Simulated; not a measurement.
**Where H_O puts its levels in the gap of AlBO3 (R-3c)**

Aim: at which Fermi levels does H_O in AlBO3 (R-3c) change its charge? The model is a cell of 80 host atoms with 1 O taken out and 1 H put in.

Method: place-levels on HSE06 runs: charge-transition levels and formation energies with image-charge correction and potential alignment at the atomic sites.

In doubt: the hybrid run may have settled on a false gap or state (in some of the runs), so the values of those runs are not to be relied on.

## 1. Starting point

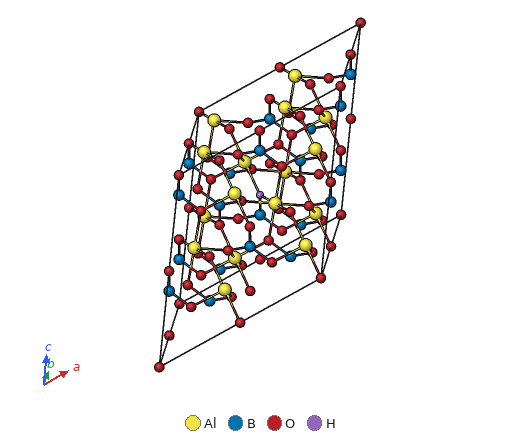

The cell as given, slightly off an axis (aluminium yellow, boron blue, oxygen red, hydrogen purple). Bonds to atoms that aren't drawn are left out. Some periodic images of atoms are drawn too.

The cell holds 80 atoms: 16 Al, 16 B, 47 O and 1 H. Its edges and angles: a = 10.516 Å, b = 10.516 Å, c = 10.516 Å, α = 50.4°, β = 50.4°, γ = 50.4°. It derives from AlBO3 (space group R-3c). Nearest the centre at fractional (0.625, 0.471, 0.279): H45 at 0.00 Å, B63 at 1.38 Å, Al71 at 1.93 Å, Al42 at 1.93 Å, O80 at 2.39 Å, O26 at 2.39 Å, O68 at 2.68 Å, O28 at 2.68 Å.

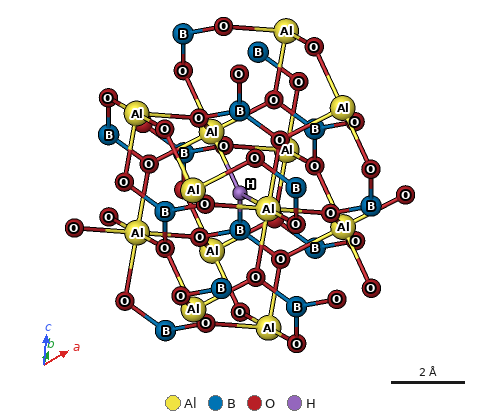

The atoms within 5 Å of the centre.

Coordinates:

```xyz
80
Lattice="4.4753 2.5838 9.1583 -4.4753 2.5838 9.1583 0.0000 -5.1676 9.1583" Properties=species:S:1:pos:R:3 pbc="T T T"
Al    0.0000    0.0000    0.0000
Al    0.0000    0.0000    6.8687
B     0.0000    0.0000    3.4343
B     0.0000    0.0000   10.3030
O    -1.5468    0.0953    8.0135
O     0.8560    1.2919    8.0135
O    -0.6908    1.3872    5.7239
O     1.5468   -0.0953    5.7239
O    -0.8560   -1.2919    5.7239
O     0.6908   -1.3872    8.0135
Al    0.0000   -2.5838    4.5791
Al    0.0000   -2.5838   11.4478
B     0.0000   -2.5838    8.0135
B     0.0000   -2.5838   14.8822
O    -1.5468   -2.4885   12.5926
O     0.8560   -1.2919   12.5926
O    -0.6908   -1.1966   10.3030
O     1.5468   -2.6791   10.3030
O    -0.8560   -3.8757   10.3030
O     0.6908   -3.9711   12.5926
Al   -2.2377    1.2919    4.5791
Al   -2.2377    1.2919   11.4478
B    -2.2377    1.2919    8.0135
B    -2.2377    1.2919   14.8822
O    -3.7845    1.3872   12.5926
O    -1.3817    2.5838   12.5926
O    -2.9285    2.6791   10.3030
O    -0.6908    1.1966   10.3030
O    -3.0936    0.0000   10.3030
O    -1.5468   -0.0953   12.5926
Al   -2.2377   -1.2919    9.1583
Al   -2.2377   -1.2919   16.0270
B    -2.2377   -1.2919   12.5926
B    -2.2377   -1.2919   19.4613
O    -3.7845   -1.1966   17.1717
O    -1.3817    0.0000   17.1717
O    -2.9285    0.0953   14.8822
O    -0.6908   -1.3872   14.8822
O    -3.0936   -2.5838   14.8822
O    -1.5468   -2.6791   17.1717
Al    2.2377    1.2919    4.5791
Al    2.2377    1.2919   11.4478
B     2.2377    1.2919    8.0135
B     2.2377    1.2919   14.8822
H     0.6908    1.3872   12.5926
O     3.0936    2.5838   12.5926
O     1.5468    2.6791   10.3030
O     3.7845    1.1966   10.3030
O     1.3817    0.0000   10.3030
O     2.9285   -0.0953   12.5926
Al    2.2377   -1.2919    9.1583
Al    2.2377   -1.2919   16.0270
B     2.2377   -1.2919   12.5926
B     2.2377   -1.2919   19.4613
O     0.6908   -1.1966   17.1717
O     3.0936    0.0000   17.1717
O     1.5468    0.0953   14.8822
O     3.7845   -1.3872   14.8822
O     1.3817   -2.5838   14.8822
O     2.9285   -2.6791   17.1717
Al    0.0000    2.5838    9.1583
Al    0.0000    2.5838   16.0270
B     0.0000    2.5838   12.5926
B     0.0000    2.5838   19.4613
O    -1.5468    2.6791   17.1717
O     0.8560    3.8757   17.1717
O    -0.6908    3.9711   14.8822
O     1.5468    2.4885   14.8822
O    -0.8560    1.2919   14.8822
O     0.6908    1.1966   17.1717
Al    0.0000    0.0000   13.7374
Al    0.0000    0.0000   20.6061
B     0.0000    0.0000   17.1717
B     0.0000    0.0000   24.0404
O    -1.5468    0.0953   21.7509
O     0.8560    1.2919   21.7509
O    -0.6908    1.3872   19.4613
O     1.5468   -0.0953   19.4613
O    -0.8560   -1.2919   19.4613
O     0.6908   -1.3872   21.7509
```

Known beforehand: the electronic dielectric constant, (3.35, 3.35, 3.06), and the static one, (8.63, 8.63, 8.51), computed on the host (DFPT, PBEsol).

The cell's shortest repeat is 9.0 Å.

## 2. What was run first

A transition level is the Fermi level at which two charge states cost the same, so each charge needs its own total energy, at its own relaxed structure.

Random displacements of about 0.05 Å break the site symmetry at the start, so that the relaxation can reach a distorted minimum if there is one. Forces are taken at one point at (¼, ¼, ¼). The cell holds 1 electron more than the neutral one, with a uniform background that keeps it neutral on the whole.

One of the inputs; charge, spin and start change from state to state.

qm1.relax/input.yaml reads:

```yaml
crystal:
  lattice:
    - [2.23765212, 1.29190906, 4.57913253]
    - [-2.23765212, 1.29190906, 4.57913253]
    - [0.0, -2.58381811, 4.57913253]
  atoms:
    - { symbol: Al, position: [0.0, 0.0, 0.0] }
    - { symbol: Al, position: [0.5, 0.5, 0.5] }
    - { symbol: B, position: [0.25, 0.25, 0.25] }
    - { symbol: B, position: [0.75, 0.75, 0.75] }
    - { symbol: O, position: [0.25, 0.941263, 0.558737] }
    - { symbol: O, position: [0.941263, 0.558737, 0.25] }
    - { symbol: O, position: [0.441263, 0.75, 0.058737] }
    - { symbol: O, position: [0.75, 0.058737, 0.441263] }
    - { symbol: O, position: [0.058737, 0.441263, 0.75] }
    - { symbol: O, position: [0.558737, 0.25, 0.941263] }
  supercell: [2, 2, 2]
  defects: [{ substitution: { at: 44, symbol: H } }]
total_charge: -1
basis:
  ecutwfc: 420
  xc_grid: 2
hamiltonian:
  xc: pbesol
kpoints:
  mp_grid: { grid: [1, 1, 1], shift: [0.25, 0.25, 0.25] }
scf:
  occupations: { method: fixed }
  max_iter: 60
output:
  forces: true
  charged_corrections:
    epsilon: [3.35, 3.35, 3.06]
    static_epsilon: [8.63, 8.63, 8.51]
    defect_position: [0.625, 0.471048, 0.278952]
relax:
  f_tol: 0.02
  max_steps: 60
  random_displacement: { amplitude: 0.05, seed: 8956 }
checkpoint:
  write: "../qm1.relax.run"
  compress: false
  write_wavefunctions: true
  write_every: 100000
```

Started as:

```
$ dft run input.yaml --threads 32 --pin off --max-ram 84787MiB --backend cuda --events-out ev --progress --plain --runs-dir out --max-vram 78GiB
```

Exact exchange opens the gap and lessens the self-interaction that spreads bound carriers; this run is a single point that starts from the saved hybrid relaxation.

The run of this state that the levels use, under HSE06:

qm1.hybq/input.yaml reads:

```yaml
crystal:
  checkpoint: "../qm1.hrelax.run"
  host: checkpoint
total_charge: -1
basis:
  ecutwfc: 420
  xc_grid: 2
hamiltonian:
  xc: hse06
kpoints:
  mp_grid: { grid: [1, 1, 1], shift: [0.25, 0.25, 0.25] }
scf:
  occupations: { method: fermi_dirac, width: 0.01 }
  max_iter: 60
output:
  forces: true
  charged_corrections:
    epsilon: [3.35, 3.35, 3.06]
    static_epsilon: [8.63, 8.63, 8.51]
    defect_position: [0.625, 0.471048, 0.278952]
  eigenvalues: true
checkpoint:
  read: "../qm1.hrelax.run"
  write: "../qm1.hybq.run"
  compress: false
  write_wavefunctions: false
  write_every: 100000
```

Relaxations under PBEsol at one point at (¼, ¼, ¼); times on 1 × NVIDIA GB200 with 32 threads of Arm Neoverse V2, shared host:

```tsv
charge	moment (μB)	occupations	outcome	steps	largest displacement against the far atoms (Å)	time
−1	0	fixed	converged	16	1.28	14 s
0	1	fixed	converged	9	0.48	13 s
+1	0	fixed	converged	6	0.21	4.5 s
+2	1	fixed	not converged	-	-	3.6 s
+2	1	fermi-dirac	converged	6	0.21	7.4 s
```

Relaxations under HSE06 at the zone centre alone; times on 1 × NVIDIA GB200 with 32 threads of Arm Neoverse V2, shared host:

```tsv
charge	moment (μB)	occupations	outcome	steps	largest displacement against the far atoms (Å)	time
−1	0	fixed	converged	7	1.21	29 s
0	1	fixed	converged	5	0.54	23 s
+1	0	fixed	converged	4	0.23	13 s
+2	1	fermi-dirac	converged	5	0.22	27 s
```

Single points under HSE06 at one point at (¼, ¼, ¼); times on 1 × NVIDIA GB200 with 32 threads of Arm Neoverse V2, shared host:

```tsv
charge	moment (μB)	occupations	outcome	time
−1	0	fermi-dirac	converged	5.6 s
0	1	fermi-dirac	converged	11 s
+1	0	fermi-dirac	converged	5.7 s
+2	1	fermi-dirac	converged	17 s
```

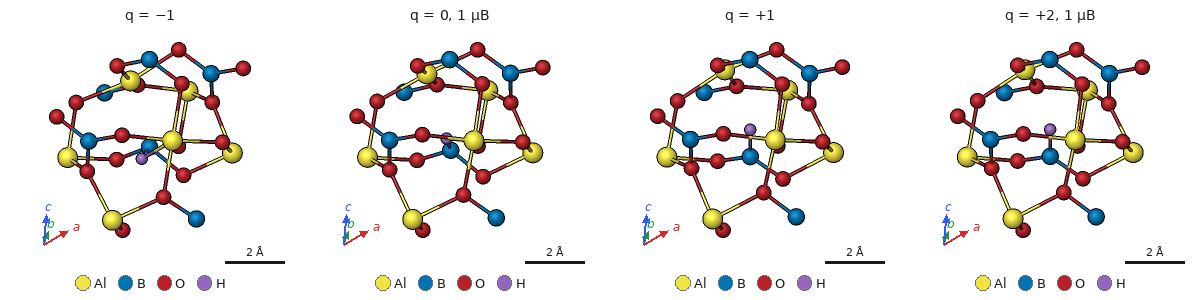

The structures near the centre after relaxation with HSE06, by charge.

Distances (Å) from H45 to the nearest atoms after relaxation with HSE06:

```tsv
charge	moment (μB)	1.	2.	3.	4.	5.	6.
−1	0	B 1.20	Al 1.84	O 1.94	O 1.98	O 2.10	O 2.22
0	1	B 1.27	Al 1.83	O 2.25	O 2.28	O 2.33	O 2.36
+1	0	B 1.25	O 2.22	O 2.22	Al 2.26	Al 2.26	O 2.57
+2	1	B 1.25	O 2.22	O 2.22	Al 2.25	Al 2.25	O 2.56
```

## 3. place-levels, HSE06, the zone centre alone

Exact exchange opens the gap and lessens the self-interaction that spreads bound carriers; this run is a single point that starts from the saved hybrid relaxation.

qm1.hyb/input.yaml, as its differences from qm1.hybq/input.yaml of step 2:

```diff
@@ -10,3 +10,3 @@
 kpoints:
-  mp_grid: { grid: [1, 1, 1], shift: [0.25, 0.25, 0.25] }
+  mp_grid: { grid: [1, 1, 1] }
 scf:
@@ -21,5 +21,6 @@
   eigenvalues: true
+  eigenstates: { localisation: true }
 checkpoint:
   read: "../qm1.hrelax.run"
-  write: "../qm1.hybq.run"
+  write: "../qm1.hyb.run"
   compress: false
```

It took 4 s on 1 × NVIDIA GB200 with 32 threads of Arm Neoverse V2, shared host; peak memory 1.6 GiB.

levels.hyb.yaml reads:

```yaml
host:
  run: host.hyb.run
states: [qm1.hyb.run, q0_M1.hyb.run, qp1.hyb.run, qp2_M1.hyb.run]
geometry_from:
  qm1.hyb.run: qm1.hrelax.run
  q0_M1.hyb.run: q0_M1.hrelax.run
  qp1.hyb.run: qp1.hrelax.run
  qp2_M1.hyb.run: qp2_M1.hrelax.run
  host.hyb.run: host.hrelax.run
chemical_potentials:
  O:
    energy: -564.676429
    dataset: "<sha256 of the dataset>"
  H:
    energy: -15.897708
    dataset: "<sha256 of the dataset>"
```

Started as:

```
$ dft place-levels levels.hyb.yaml -- --threads 32 --pin off --max-ram 84787MiB
```

Numbers of over 12 decimals in the logs are rounded to 6 here.

Output:

```text
(+2/+1) 0.032 eV beneath the valence edge (-0.248 eV without the band-filling correction), in the valence band
(+1/0) 6.132 eV above the valence edge, 1.816 eV under the conduction edge; not on the lower envelope
(0/-1) 5.711 eV above the valence edge, 2.237 eV under the conduction edge; not on the lower envelope
(+1/-1) 5.921 eV above the valence edge, 2.027 eV under the conduction edge: charges between them are lowest nowhere
formation energy of charge +2: +1.548 eV with the Fermi level at the valence edge
formation energy of charge +1: +1.516 eV with the Fermi level at the valence edge
formation energy of charge 0: +7.648 eV with the Fermi level at the valence edge
formation energy of charge -1: +13.359 eV with the Fermi level at the valence edge
  edges by hse06, gap 7.948 eV; the host is sampled to repeats of 8.95 Å
[... the lines on each state left out ...]
```

It took 0.28 s on 32 threads.

Under HSE06 the gap is 7.95 eV, (+2/+1) -0.03 (outside the gap) (with band filling), (+1/0) 6.13, (0/−1) 5.71 eV; the steps are inverted, so the lowest state changes at (+1/−1) 5.92 eV.

## 4. place-levels, HSE06, one point at (¼, ¼, ¼)

A charged cell interacts with its images and the background, and its potential has another zero than the host's. place-levels removes the first by a point-charge model, screened by the static dielectric constant since the ions have relaxed around the charge, and the second by comparing potentials at atoms far from the defect.

The host is a run of the defect-free crystal in the same cutoffs, grids and k-points, so that basis and sampling errors cancel in part in the differences. The host is run in a cell of 10 atoms on a matching mesh. Its band edges are searched through the zone by a band path, so the gap is smaller than, or equal to, that on the mesh. Chemical potentials are energies per atom of O (O2 molecule) and H (H2 molecule), run with the same functional and cutoff.

levels.hybq.yaml reads:

```yaml
host:
  run: host.hybq.run
states: [qm1.hybq.run, q0_M1.hybq.run, qp1.hybq.run, qp2_M1.hybq.run]
geometry_from:
  qm1.hybq.run: qm1.hrelax.run
  q0_M1.hybq.run: q0_M1.hrelax.run
  qp1.hybq.run: qp1.hrelax.run
  qp2_M1.hybq.run: qp2_M1.hrelax.run
  host.hybq.run: host.hrelax.run
chemical_potentials:
  O:
    energy: -564.676429
    dataset: "<sha256 of the dataset>"
  H:
    energy: -15.897708
    dataset: "<sha256 of the dataset>"
```

Started as:

```
$ dft place-levels levels.hybq.yaml -- --threads 32 --pin off --max-ram 84787MiB
```

Output:

```text
[... repeated set-up lines and file paths are left out, and long positions are rounded to six places ...]
[...]
formation energy of charge +2: +1.560 eV with the Fermi level at the valence edge
formation energy of charge +1: +1.528 eV with the Fermi level at the valence edge
formation energy of charge 0: +7.657 eV with the Fermi level at the valence edge
formation energy of charge -1: +13.366 eV with the Fermi level at the valence edge
  edges by hse06, gap 7.948 eV; the host is sampled to repeats of 8.95 Å
  the defect's cells are sampled to repeats of 8.95 Å, like sampling
  charge +2: -37893.3628 eV with its correction of +0.520 eV, at epsilon [8.63, 8.63, 8.51], aligned at sites: -0.2979 eV, mean over 41 atomic sites at or beyond 4.48 Å from the host's site at [0.6250, 0.4712, 0.2788] by the defect at [0.6250, 0.4710, [...]
[...]
charge 0: +0.000 eV for its dipole among its images, +0.000 omitted
  charge -1: -37864.0551 eV with its correction of +0.361 eV, at epsilon [8.63, 8.63, 8.51], aligned at sites: -0.0817 eV, mean over 41 atomic sites at or beyond 4.48 Å from the host's site at [0.6250, 0.4712, 0.2788] by the defect at [0.6250, 0.4710, [...]
  of the host: a hybrid's levels can ripple along a path where its exchange mesh is coarse, and an extremum then takes the crest, of which none of its warnings tells: converge the edges in the exchange mesh (kpoints.mp_grid)
  of states[3] (qp2_M1.hybq.run): how wide its charge is, is not read beside other atoms or cores, and a band state would take no correction. [...]
  of states[2] (qp1.hybq.run): how wide its charge is, is not read beside other atoms or cores, and a band state would take no correction. [...]
  of states[1] (q0_M1.hybq.run): its displacements don't fall off away from the defect: farther atoms stand 0.017 Å off the host's places. [...]
  of states[0] (qm1.hybq.run): how wide its charge is, is not read beside other atoms or cores, and a band state would take no correction. [...]
```

Elapsed: 0.22 s, on 32 threads.

Under HSE06 the gap is 7.95 eV, (+2/+1) -0.03 (outside the gap) (with band filling), (+1/0) 6.13, (0/−1) 5.71 eV; the steps are inverted, so the lowest state changes at (+1/−1) 5.92 eV; the stage before (HSE06, at other k-points) gave a gap of 7.95 eV and levels within 0.00 eV of these.

Levels between the charges placed, in eV above the valence top:

```tsv
	gap (eV)	(+2/+1)	(+1/0)	(0/−1)
HSE06	7.95	-0.03	6.13	5.71
```

Corrections by state:

```tsv
charge	moment (μB)	image terms and alignment (eV)	band filling (eV)	ε used	over the lowest of its charge, as the program ranks them, band filling apart (eV)
+2	1.0	0.520	-0.313	principal values (8.51, 8.63, 8.63)	0.000
+1	0.0	0.144	-	principal values (8.51, 8.63, 8.63)	0.000
0	1.0	0.000	-	-	0.000
−1	0.0	0.361	-	principal values (8.51, 8.63, 8.63)	0.000
```

From the program's caveats on the states, each cut to its opening words:

- charge +2 (1 μB), +1, −1: how wide its charge is, is not read beside other atoms or cores, and a band state would take no correction
- charge +2 (1 μB): a band-filling correction moves a carrier to the host's band edge, which changes its energy by -0.313 eV
- charge +2 (1 μB): its displacements don't fall off away from the defect: farther atoms stand 0.029 Å off the host's places
- charge +2 (1 μB): flagged: gap may close across zone
- charge +2 (1 μB), 0 (1 μB): flagged: stability check not made
- charge +1: the far atoms show a dipole or second moment of the defect's charge, for which the correction takes or leaves out 0.076 eV: further moments aren't read, and [...]
- charge +1: its displacements don't fall off away from the defect: farther atoms stand 0.033 Å off the host's places
- charge 0 (1 μB): its displacements don't fall off away from the defect: farther atoms stand 0.017 Å off the host's places
- charge −1: its displacements don't fall off away from the defect: farther atoms stand 0.02 Å off the host's places

Chemical potentials of the elements' reference phases, run alike. Formation energies (elemental references), with the Fermi level at the valence top and at the conduction bottom (gap 7.95 eV):

```tsv
charge	at valence top (eV)	at conduction bottom (eV)	correction included (eV)
+2	1.56	17.46	0.21
+1	1.53	9.48	0.14
0	7.66	7.66	0.00
−1	13.37	5.42	0.36
```

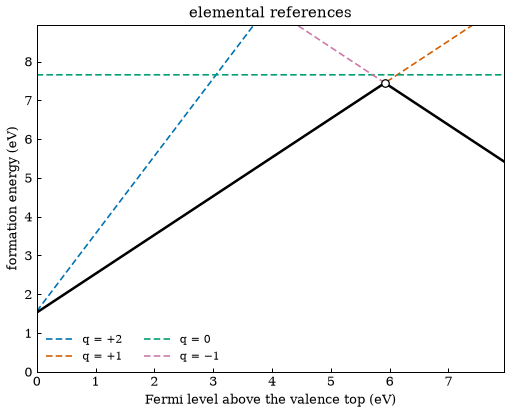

Formation energy against Fermi level; the thick line follows the lowest charge state and circles mark the transition levels.

## 5. Levels against the band edges, PBE0 form with 0.308 exact exchange

PBE0 form with 0.308 exact exchange on the same structure is run to see how far the result rests on the functional.

qm1.hyb2/input.yaml, as its differences from qm1.hyb/input.yaml of step 3:

```diff
@@ -8,3 +8,3 @@
 hamiltonian:
-  xc: hse06
+  xc: { preset: pbe0, exx: 0.308 }
 kpoints:
@@ -21,6 +21,5 @@
   eigenvalues: true
-  eigenstates: { localisation: true }
 checkpoint:
   read: "../qm1.hrelax.run"
-  write: "../qm1.hyb.run"
+  write: "../qm1.hyb2.run"
   compress: false
```

The job ended after 4.3 s (1 × NVIDIA GB200 with 32 threads; peak memory 1.7 GiB).

levels.hyb2.yaml reads:

```yaml
host:
  run: host.hyb2.run
states: [qm1.hyb2.run, q0_M1.hyb2.run, qp1.hyb2.run, qp2_M1.hyb2.run]
geometry_from:
  qm1.hyb2.run: qm1.hrelax.run
  q0_M1.hyb2.run: q0_M1.hrelax.run
  qp1.hyb2.run: qp1.hrelax.run
  qp2_M1.hyb2.run: qp2_M1.hrelax.run
  host.hyb2.run: host.hrelax.run
```

Started as:

```
$ dft place-levels levels.hyb2.yaml -- --threads 32 --pin off --max-ram 84787MiB
```

Output:

```text
(+2/+1) 0.242 eV above the valence edge, 9.134 eV under the conduction edge
[...]
edges by {"exchange":"pbe","correlation":"pbe","exx":{"coeff":0.308,"omega":null}}, gap 9.376 eV; the host is sampled to repeats of 8.95 Å
[... the lines on each state left out ...]
```

Elapsed: 0.23 s, on 32 threads.

Under PBE0 form with 0.308 exact exchange the gap is 9.38 eV, (+2/+1) 0.24, (+1/0) 6.96, (0/−1) 6.52 eV; the steps are inverted, so the lowest state changes at (+1/−1) 6.74 eV; the stage before (HSE06, at other k-points) gave a gap of 7.95 eV and levels within 0.83 eV of these.

## 6. Cost and result

Levels between neighbouring charges, in eV above each run's own valence top:

```tsv
	gap (eV)	(+2/+1)	(+1/0)	(0/−1)	GPU time a state at this stage (restarts are quicker than cold starts)
HSE06, zone centre alone	7.95	-0.03	6.13	5.71	7.5 s
HSE06, (¼, ¼, ¼)	7.95	-0.03	6.13	5.71	9.9 s
PBE0 form with 0.308 exact exchange on HSE06 structures, zone centre alone	9.38	0.24	6.96	6.52	4.9 s
```

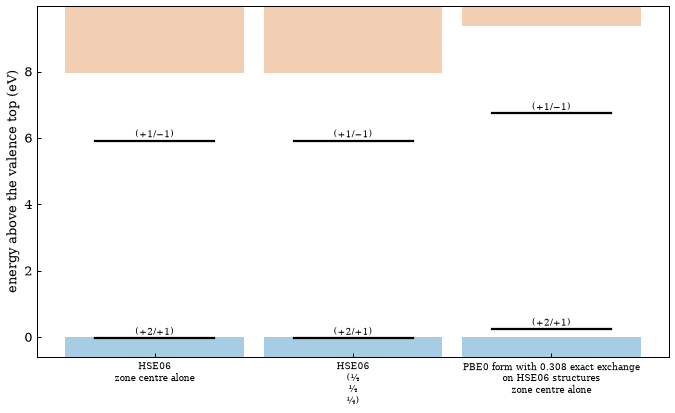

Levels between stable charges at each rung, each against its own band edges (shaded).

## 7. What came out

| Property | Result |
| --- | --- |
| gap of the host | 7.95 eV (HSE06) |
| level (plus 2/plus 1) | 0.03 eV below the valence top (-0.35 eV above the valence top without the band-filling term) |
| level (plus 1/0) | 6.13 eV above the valence top, not a change between lowest states |
| level (0/minus 1) | 5.71 eV above the valence top, not a change between lowest states |
| level (plus 1/minus 1) | 5.92 eV above the valence top |
| lowest of the charges placed, just above the valence top (0.02 eV) | +1 |
| lowest of the charges placed, just below the conduction bottom (0.02 eV) | −1 |
| lowest formation energy at mid-gap of the charges run, elemental references | 5.50 eV |

What this shows: Of the charges placed (−1, 0, +1 and +2), the lowest changes at 5.92 eV (+1/−1) above the valence top, in a gap of 7.95 eV. (+1/−1) passes over charge 0, which lies 0.21 eV above the two there; a lower structure or spin state of it, if missed, would change that. Charges below −1 were not placed, so these runs say nothing of levels that involve them. States placed: +2 at 1 μB; +1 at 0 μB; 0 at 1 μB; −1 at 0 μB. Other spin states or structures, where not listed, weren't placed. The program finds carriers beyond a band edge of the host and adds a band-filling term at charge +2 (-0.31 eV); steps to such a charge show no bound level, and a defect level inside a band would be read the same way. At charge −1 the atom put in ends up to 1.2 Å from its starting place, so the name tells the start alone and the levels can join different sites. H is taken at its element; compounds, which aren't counted here, bound the chemical potentials and would shift these formation energies. Keep in mind: one k-point off the zone centre stands for the whole zone; the images are only 9.0 Å apart; where a gas molecule sets a chemical potential or the host's formation energy, its binding is uncorrected.

[Logs are printed without paths, hosts, clocks, repeated set-up lines and the standing remarks that a program may print on its own settings, such as how far it seeks lower states.]

[Hosts, paths, dates, database ids (printed as entryN), source tags and the programs' standing remarks are cut or masked in the printed files.]

[Where a table of states has a column of steps, it counts the stored structures, which are thinned; the runs took as many ionic steps or more.]

[A defect's name tells the site on which it was built; relaxed atoms can leave that site.]

[For some hosts the program warned that the k-mesh of the response run may be too coarse for force constants and the static dielectric constant; such warnings are not shown here.]
